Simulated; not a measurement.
## Single-point calculation of Lu2AlNi2 (part 1 of 2)

- system: Lu2AlNi2 (Immm, 5 atoms in the cell)
- method: DFT r2SCAN, scalar-relativistic, plane waves, PAW, spin-polarised

The structure derives from a Materials Project entry. Figures and captions count atoms from 1; the log counts them from 0 in places.

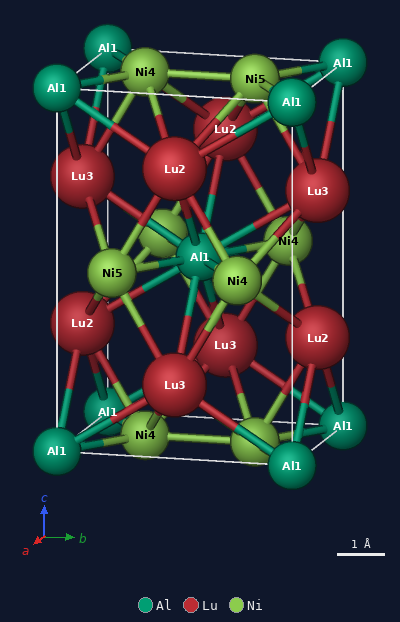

The structure (ball-and-stick view of the cell 2 times as large as that of the calculation, set on its symmetry axes, seen slightly off an axis; atoms are numbered from 1 in the order of the input). An atom can appear more than once, as a periodic image.

### Key numbers

| quantity | value |
| --- | --- |
| outcome | converged |
| space group (tolerance 0.01 Å) | Immm (71) |
| electrons treated | 89 |
| free energy | −41721.3523 eV |
| Fermi energy | 15.067 eV |
| gap on the k-point mesh | none (metallic) |
| net moment of the cell | 0.00 μB |
| integrated absolute moment | 0.00 μB |
| pressure | −0.55 GPa |
| largest force (length of the vector) | 0.052 eV/Å |
| hardware | 8 threads of Arm Neoverse V2, 24 GiB of memory available, shared host |
| wall time | 22 s (CPU time 2.7 min) |
| peak memory | 1.1 GiB |

### Remarks

The electronic state found may not be the lowest one. The program warns: some starting moments were not kept; the state was not tested for a lower one.

### Input file
```yaml
crystal:
  lattice:
    - [-2.05853045, 2.64526036, 4.03328639]
    - [2.05853045, -2.64526036, 4.03328639]
    - [2.05853045, 2.64526036, -4.03328639]
  atoms:
    - { symbol: Al, position: [0.0, 0.0, 0.0] }
    - { symbol: Lu, position: [0.29760318, 0.79760318, 0.5] }
    - { symbol: Lu, position: [0.70239682, 0.20239682, 0.5] }
    - { symbol: Ni, position: [0.26653282, 0.5, 0.76653282], spin: 0.8 }
    - { symbol: Ni, position: [0.73346718, 0.5, 0.23346718], spin: 0.8 }
basis:
  ecutwfc: 500
kpoints:
  mp_grid: { grid: [6, 6, 6] }
hamiltonian:
  xc: r2scan
scf:
  occupations: { method: gaussian, width: 0.1 }
  lower_state_search: "off"
output:
  forces: true
  stress: true
  eigenvalues: true
  populations: true
magnetization:
  spin_polarized: true
```

Launched with:
```bash
dft run input.yaml --threads 8 --pin off --max-ram 14336MiB --backend cpu --events-out ev --progress --plain --runs-dir out
```

### What the program printed
```
Lu: projections on atomic orbitals take those of the free atom [Kr 4d10] 4f14 5s2 5p6 5d1 6s2, of charge +0.00 (hamiltonian.pseudopotentials.projection_atoms); the dataset's partial waves leave at most 5.1e-5 of an orbital's norm unspanned inside its sphere
Engine: dft, aarch64-unknown-linux-gnu
Pseudopotentials: kind: paw
Pseudopotential: Al, paw, valence charge 3, recommended cutoff 500 eV (meta_gga), Al.paw
Pseudopotential: Lu, paw, valence charge 25, recommended cutoff 500 eV (meta_gga), Lu.paw
Pseudopotential: Ni, paw, valence charge 18, recommended cutoff 500 eV (meta_gga), Ni.paw
Functional definition: r2SCAN
  parameter k0 = 0.174
  parameter k1 = 0.065
  parameter a1 = 4.9479
  exchange = r2scan_x(k0 = k0, k1 = k1, a1 = a1)
  correlation = r2scan_c
Crystal: 5 atoms, lattice volume = 87.851 Å³
Basis set: ecut = 500 eV, 2261 PW (Γ), exchange–correlation on 160×160×160 points (64 copies of the dense FFT grid, shifted against one another)
Bands: 55, of which v1, the nominal top of the filled ones, is band 45 counted from 1 (44 counted from 0)
Symmetry: 8 space group operations
Space group: Immm (ITA 71), of the structure as read, at distance tolerance 4.4e-5 Å
Magnetic group: BNS 71.533 (UNI 631), of the structure as read, at distance tolerance 4.4e-5 Å
k-points: 46 of 216
Non-local potential: Al, projectors of the file, l = 0: 2, l = 1: 2, l = 2: 1
Non-local potential: Lu, projectors of the file, l = 0: 3, l = 1: 2, l = 2: 2, l = 3: 3
Non-local potential: Ni, projectors of the file, l = 0: 3, l = 1: 2, l = 2: 3, l = 3: 1
PAW form: soft (Blöchl's): semilocal exchange-correlation on the pseudo side does not see the compensation charge
PAW frozen core: Al, regenerated for the run's functional (the file was generated under x = pbe(κ = 0.804, μ = 0.2195149727645171), c = pbe(β = 0.06672455060314922))
PAW frozen core: Lu, regenerated for the run's functional (the file was generated under x = pbe(κ = 0.804, μ = 0.2195149727645171), c = pbe(β = 0.06672455060314922))
PAW frozen core: Ni, regenerated for the run's functional (the file was generated under x = pbe(κ = 0.804, μ = 0.2195149727645171), c = pbe(β = 0.06672455060314922))
PAW one-centre angular grid: Al, 302 points (default); XC on 160 Gauss nodes
PAW one-centre angular grid: Lu, 974 points (default); XC on 160 Gauss nodes
PAW one-centre angular grid: Ni, 590 points (default); XC on 160 Gauss nodes
Initial density: superposition of atomic densities (chi_scale 0.1, normalization cell)
Starting moments: Σ|m| = 1.6 μB on 2 of 5 sites
Initial wavefunctions: pseudopotential atomic-orbital guess
Functional: x = r2scan, c = r2scan; τ floored in thin density (d = 2e-4 eV/Å³)
```
